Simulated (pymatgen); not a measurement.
# CaSi₂ seen with X-rays and with neutrons

CaSi₂, tetragonal, space group I4₁/amd (No. 141); a = 4.257 Å and c = 13.523 Å (computed by DFT). The two patterns below are simulations from the same structure, for Cu Kα radiation (1.5418 Å) and neutrons of 2.41 Å (without magnetic scattering). The axis Q = 4π sin θ/λ doesn’t depend on the wavelength, so lines of the same planes stand at the same place.

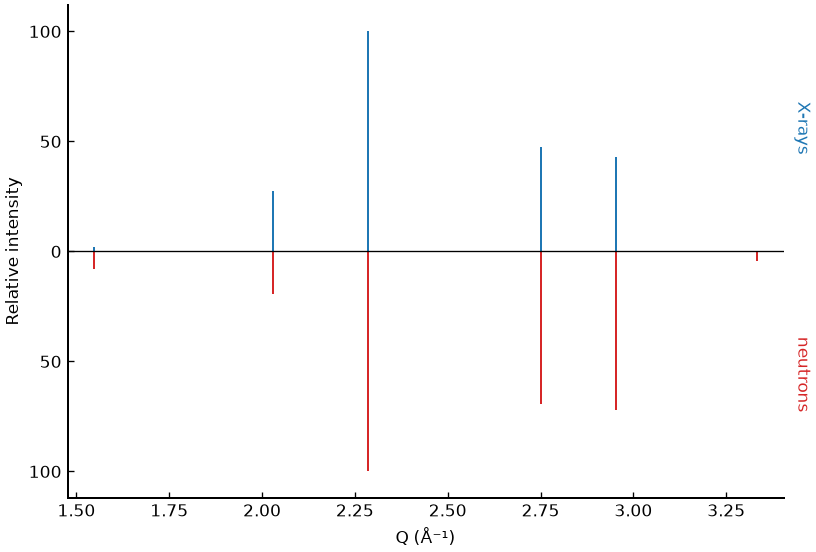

(112), at d = 2.750 Å, is the strongest line with both in the range shown. (200) goes from 43 % with X-rays to 72 % with neutrons. X-rays scatter from electrons, so Ca with 20 of them outweighs Si with 14, and the atoms' scattering falls off towards high Q. Neutrons scatter from nuclei, without such a fall-off, and with scattering lengths that have nothing to do with the number of electrons: 4.7 fm for Ca and 4.1 fm for Si. The X-ray pattern was computed with B factors of 1.2 to 1.4 Å², the neutron pattern with the atoms at rest. Both patterns are scaled to their strongest line in the range shown; lines under about 2 % are missing. The run says nothing on whether this crystal structure is the stable one.

Wall times of the underlying runs (pymatgen, CaSi2), all on 1 thread of Arm Neoverse V2, shared host:

| run | wall time |
| --- | --- |
| X-ray powder pattern | 1.2 s |
| neutron powder pattern | 1.3 s |
